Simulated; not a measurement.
# CH₄OSi: a spread of methods and bases

How do the results and run time of CH₄OSi respond when the settings are drawn wide?

The runs use an electronic-structure code, Gaussian basis; the settings change from run to run.

## 1. The geometry

An earlier PBE0-D4 in a triple-zeta def2 set relaxation fixed the geometry.

SMILES `O=C[SiH3]`, 7 atoms, charge 0, spin multiplicity 1.

Atoms are counted from 1 here; the program's logs count them from 0.

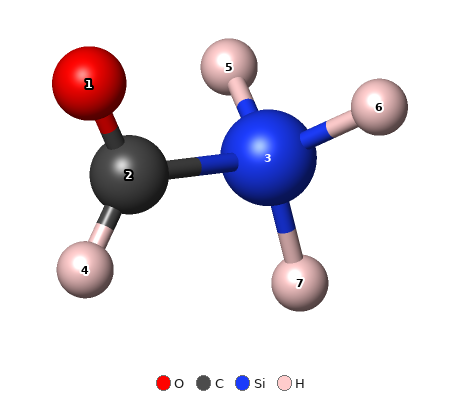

The geometry (oxygen red, carbon dark grey, silicon blue, hydrogen pink); atoms are numbered from 1 in the order of the file.

## 2. B3LYP/def2-SVP

This run has charge +1, multiplicity 2, atoms shaken by 0.08 Å, D4 dispersion, relativity set to scalar, the search for lower states set to full.

in.yaml reads:

```yaml
crystal:
  periodic: [false, false, false]
  atoms:
    - {symbol: O, position_ang: [-1.905179, -0.938584, -0.324545]}
    - {symbol: C, position_ang: [-0.721030, -0.992187, 0.036320]}
    - {symbol: Si, position_ang: [0.435068, 0.740453, -0.077004]}
    - {symbol: H, position_ang: [-0.285237, -1.895037, 0.302056]}
    - {symbol: H, position_ang: [0.339588, 1.233156, -1.314147]}
    - {symbol: H, position_ang: [-0.080330, 1.573874, 0.852140]}
    - {symbol: H, position_ang: [1.864340, 0.292234, 0.483003]}
basis:
  gaussian: {orbitals: def2-SVP}
total_charge: 1
magnetization: {spin_polarized: true, initial_magnetization: 1}
hamiltonian: {xc: {name: B3LYP}, dispersion: d4, pseudopotentials: {relativity: scalar}}
scf: {lower_state_search: full}
```

Run with:

```console
> dft run in.yaml --threads 2 --pin off --events-out ev --progress --plain --max-ram 4352MiB
```

Log:

```text
Functional definition: B3LYP
  name "B3LYP"
  cite "Stephens, Devlin, Chabalowski & Frisch, J. Phys. Chem. 98, 11623 (1994) doi:10.1021/j100096a001"
  cite "Becke, Phys. Rev. A 38, 3098 (1988) doi:10.1103/PhysRevA.38.3098"
  cite "Lee, Yang & Parr, Phys. Rev. B 37, 785 (1988) doi:10.1103/PhysRevB.37.785"
  cite "Vosko, Wilk & Nusair, Can. J. Phys. 58, 1200 (1980) doi:10.1139/p80-159"
  parameter a0 = 0.2
  parameter ax = 0.72
  parameter ac = 0.81
  exchange = (1 - a0 - ax)*slater_x + ax*b88_x + a0*exact_x
  correlation = (1 - ac)*vwn_rpa_c + ac*lyp_c
647 factors; integrals over basis functions are off by at most 1.2e-3 eV
mean field evaluation 1: about -11012.1818 eV, gradient 5.2e1 eV
mean field evaluation 2: about -11012.2974 eV, gradient 5.2e1 eV
mean field evaluation 4: about -11026.5106 eV, gradient 1.3e1 eV
mean field evaluation 8: about -11027.7739 eV, gradient 5.3e-1 eV
mean field evaluation 16: about -11027.7868 eV, gradient 2.7e-3 eV
mean field evaluation 32: about -10990.9429 eV, gradient 2.4e1 eV
mean field evaluation 64: about -11027.7852 eV, gradient 3.9e-1 eV
mean field evaluation 96: about -11027.7868 eV, gradient 1.4e-4 eV
mean field -11027.78680232 eV, -405.2636900828 hartree, gradient 2.5e-5 eV, S^2 0.756240; 4 other end points of the search recorded, 0 dependent functions left out
reference -11027.78699882 eV, -405.2636973040 hartree; 16, 15 occupied and 50, 51 virtual orbitals, 647 factors
Total energy: -11027.91473007 eV, -405.2683913409 hartree
Relativity: scalar
```

Run time: 3.1 s. Hardware: 2 threads of AMD EPYC 7B13, shared host.

⟨S²⟩ 0.756.

## 3. r2SCAN0/cc-pVTZ-DK

Set apart from the defaults: charge +1, multiplicity 2, atoms shaken by 0.08 Å, finite nuclei, D4 dispersion.

in.yaml reads:

```yaml
crystal:
  periodic: [false, false, false]
  atoms:
    - {symbol: O, position_ang: [-1.740824, -0.890528, -0.318469]}
    - {symbol: C, position_ang: [-0.586428, -1.084180, 0.030731]}
    - {symbol: Si, position_ang: [0.372685, 0.630650, -0.112716]}
    - {symbol: H, position_ang: [-0.086079, -1.975300, 0.365794]}
    - {symbol: H, position_ang: [0.465025, 1.261914, -1.345937]}
    - {symbol: H, position_ang: [-0.084173, 1.616590, 1.056356]}
    - {symbol: H, position_ang: [1.822611, 0.337677, 0.451489]}
basis:
  gaussian: {orbitals: cc-pVTZ-DK, nuclear_model: gaussian}
total_charge: 1
magnetization: {spin_polarized: true, initial_magnetization: 1}
hamiltonian: {xc: {name: r2SCAN0}, dispersion: d4}
output: {forces: true}
```

Same command.

Log:

```text
Functional definition: r2SCAN0
  name "r2SCAN0"
  cite "Bursch, Neugebauer, Ehlert & Grimme, J. Chem. Phys. 156, 134105 (2022) doi:10.1063/5.0086040"
  cite "Furness, Kaplan, Ning, Perdew & Sun, J. Phys. Chem. Lett. 11, 8208 (2020) doi:10.1021/acs.jpclett.0c02405"
  cite "Furness, Kaplan, Ning, Perdew & Sun, J. Phys. Chem. Lett. 11, 9248 (2020) doi:10.1021/acs.jpclett.0c03077"
  parent r2scan
  parameter a = 0.25
  parameter k0 = 0.174
  parameter k1 = 0.065
  parameter a1 = 4.9479
  exchange = (1 - a)*r2scan_x(k0 = k0, k1 = k1, a1 = a1) + a*exact_x
  correlation = r2scan_c
866 factors; their error is unknown
mean field evaluation 1: about -11018.5845 eV, gradient 5.3e1 eV
mean field evaluation 2: about -10928.5268 eV, gradient 1.3e2 eV
mean field evaluation 4: about -11030.8960 eV, gradient 1.8e1 eV
mean field evaluation 8: about -11032.2150 eV, gradient 2.4e-1 eV
mean field evaluation 16: about -11032.2461 eV, gradient 2.7e-3 eV
mean field -11032.24608224 eV, -405.4275655975 hartree, gradient 4.1e-5 eV, S^2 0.764852; 0 other end points of the search recorded, 0 dependent functions left out
the calculation of the forces begins
reference -11032.24609152 eV, -405.4275659383 hartree; 16, 15 occupied and 134, 135 virtual orbitals, 866 factors
Total energy: -11032.26762676 eV, -405.4283573437 hartree
Relativity: scalar
Atom 0 at    -1.740824    -0.890528    -0.318469 Å, force     3.536059    -1.143223     1.198559 eV/Å
Atom 1 at    -0.586428    -1.084180     0.030731 Å, force    -3.954299     1.572503    -1.597480 eV/Å
Atom 2 at     0.372685     0.630650    -0.112716 Å, force     2.502958     1.944227     4.199066 eV/Å
Atom 3 at    -0.086079    -1.975300     0.365794 Å, force    -0.025066    -0.907717     0.284954 eV/Å
Atom 4 at     0.465025     1.261914    -1.345937 Å, force    -0.463890     0.321297    -1.947843 eV/Å
Atom 5 at    -0.084173     1.616590     1.056356 Å, force    -0.245876    -1.344967    -1.377551 eV/Å
Atom 6 at     1.822611     0.337677     0.451489 Å, force    -1.349885    -0.442121    -0.759705 eV/Å
Dipole moment:     0.218998    -0.385653     0.082975 e Å
```

It took 5.5 s on 2 threads of AMD EPYC 7B13, shared host; peak memory 0.37 GiB.

Largest force 5.261 eV/Å, ⟨S²⟩ 0.765.

## 4. r2SCANh/ANO-RCC-VTZP

Set apart from the defaults: D3(BJ) with three-body dispersion.

in.yaml reads:

```yaml
crystal:
  periodic: [false, false, false]
  atoms:
    - {symbol: O, position_ang: [-1.778980, -0.923995, -0.293403]}
    - {symbol: C, position_ang: [-0.613426, -0.965497, 0.006322]}
    - {symbol: Si, position_ang: [0.461347, 0.639247, -0.007798]}
    - {symbol: H, position_ang: [-0.154996, -1.941551, 0.294015]}
    - {symbol: H, position_ang: [0.433645, 1.194068, -1.383564]}
    - {symbol: H, position_ang: [-0.144525, 1.601628, 0.945178]}
    - {symbol: H, position_ang: [1.858135, 0.328100, 0.393651]}
basis:
  gaussian: {orbitals: ANO-RCC-VTZP}
hamiltonian: {xc: {name: r2SCANh}, dispersion: d3bjatm}
output: {forces: true}
```

Launched as before.

Log:

```text
Functional definition: r2SCANh
  name "r2SCANh"
  cite "Bursch, Neugebauer, Ehlert & Grimme, J. Chem. Phys. 156, 134105 (2022) doi:10.1063/5.0086040"
  cite "Furness, Kaplan, Ning, Perdew & Sun, J. Phys. Chem. Lett. 11, 8208 (2020) doi:10.1021/acs.jpclett.0c02405"
  cite "Furness, Kaplan, Ning, Perdew & Sun, J. Phys. Chem. Lett. 11, 9248 (2020) doi:10.1021/acs.jpclett.0c03077"
  parent r2scan
  parameter a = 0.1
  parameter k0 = 0.174
  parameter k1 = 0.065
  parameter a1 = 4.9479
  exchange = (1 - a)*r2scan_x(k0 = k0, k1 = k1, a1 = a1) + a*exact_x
  correlation = r2scan_c
1000 factors; their error is unknown
mean field evaluation 1: about -11040.0501 eV, gradient 4.1e1 eV
mean field evaluation 2: about -11031.4409 eV, gradient 7.7e1 eV
mean field evaluation 4: about -11043.0845 eV, gradient 4.0e0 eV
mean field evaluation 8: about -11043.1238 eV, gradient 2.4e-2 eV
mean field evaluation 16: about -11043.1355 eV, gradient 1.7e-5 eV
mean field -11043.13546890 eV, -405.8277431761 hartree, gradient 2.0e-5 eV, S^2 0.000000; 0 other end points of the search recorded, 0 dependent functions left out
the calculation of the forces begins
reference -11043.13548606 eV, -405.8277438068 hartree; 16, 16 occupied and 134, 134 virtual orbitals, 1000 factors
Total energy: -11043.16579010 eV, -405.8288574597 hartree
Relativity: scalar
Atom 0 at    -1.778980    -0.923995    -0.293403 Å, force    -0.068315    -0.007673    -0.015796 eV/Å
Atom 1 at    -0.613426    -0.965497     0.006322 Å, force     0.093584    -0.015223     0.026084 eV/Å
Atom 2 at     0.461347     0.639247    -0.007798 Å, force     0.050153     0.046097     0.004189 eV/Å
Atom 3 at    -0.154996    -1.941551     0.294015 Å, force    -0.029084     0.027460    -0.011990 eV/Å
Atom 4 at     0.433645     1.194068    -1.383564 Å, force    -0.006369    -0.024190     0.059155 eV/Å
Atom 5 at    -0.144525     1.601628     0.945178 Å, force     0.019320    -0.042373    -0.044154 eV/Å
Atom 6 at     1.858135     0.328100     0.393651 Å, force    -0.059288     0.015902    -0.017489 eV/Å
Dipole moment:     0.434864     0.020613     0.105432 e Å
```

It took 5.5 s on 2 threads of AMD EPYC 7B13, shared host; peak memory 0.36 GiB.

Largest force 0.098 eV/Å, dipole 2.15 D.

## 5. CAM-B3LYP/6-31G*

Set apart from the defaults: coordinates scaled by 1.25, a grid of angular degree 11, D4 dispersion.

in.yaml reads:

```yaml
crystal:
  periodic: [false, false, false]
  atoms:
    - {symbol: O, position_ang: [-2.223724, -1.154993, -0.366754]}
    - {symbol: C, position_ang: [-0.766783, -1.206872, 0.007902]}
    - {symbol: Si, position_ang: [0.576684, 0.799058, -0.009748]}
    - {symbol: H, position_ang: [-0.193745, -2.426939, 0.367519]}
    - {symbol: H, position_ang: [0.542056, 1.492585, -1.729454]}
    - {symbol: H, position_ang: [-0.180656, 2.002035, 1.181472]}
    - {symbol: H, position_ang: [2.322668, 0.410125, 0.492064]}
basis:
  gaussian: {orbitals: "6-31G*", final_grid: {core_spheres: 5, valence_spheres: 4, degree: 11}}
hamiltonian: {xc: {name: CAM-B3LYP}, dispersion: d4}
```

Same command.

Log:

```text
Functional definition: CAM-B3LYP
  name "CAM-B3LYP"
  cite "Yanai, Tew & Handy, Chem. Phys. Lett. 393, 51 (2004) doi:10.1016/j.cplett.2004.06.011"
  cite "Iikura, Tsuneda, Yanai & Hirao, J. Chem. Phys. 115, 3540 (2001) doi:10.1063/1.1383587"
  cite "Becke, Phys. Rev. A 38, 3098 (1988) doi:10.1103/PhysRevA.38.3098"
  cite "Lee, Yang & Parr, Phys. Rev. B 37, 785 (1988) doi:10.1103/PhysRevB.37.785"
  cite "Vosko, Wilk & Nusair, Can. J. Phys. 58, 1200 (1980) doi:10.1139/p80-159"
  parameter alpha = 0.19
  parameter beta = 0.46
  parameter omega = 0.33/bohr
  parameter ac = 0.81
  # Exact exchange under (alpha + beta erf(omega r))/r, Becke's under what is left of 1/r.
  exchange = (1 - alpha - beta)*b88_x + beta*b88_x_sr(omega) + alpha*exact_x + beta*exact_x_lr(omega)
  correlation = (1 - ac)*vwn5_c + ac*lyp_c
564 factors; integrals over basis functions are off by at most 9.5e-4 eV
194 factors; integrals over basis functions are off by at most 1.8e-5 eV
mean field evaluation 1: about -11011.2643 eV, gradient 5.2e1 eV
mean field evaluation 2: about -10933.4367 eV, gradient 1.7e2 eV
mean field evaluation 4: about -11017.1829 eV, gradient 2.1e0 eV
mean field evaluation 8: about -11017.2165 eV, gradient 2.9e-1 eV
mean field evaluation 16: about -11017.2168 eV, gradient 4.3e-5 eV
mean field -11017.21678273 eV, -404.8752490275 hartree, gradient 4.3e-5 eV, S^2 0.000000; 0 other end points of the search recorded, 0 dependent functions left out
reference -11017.21686760 eV, -404.8752521463 hartree; 16, 16 occupied and 41, 41 virtual orbitals, 564 factors
Total energy: -11017.32339751 eV, -404.8791670484 hartree
```

It took 0.45 s on 2 threads of AMD EPYC 7B13, shared host.

[end of part 1 of 2]
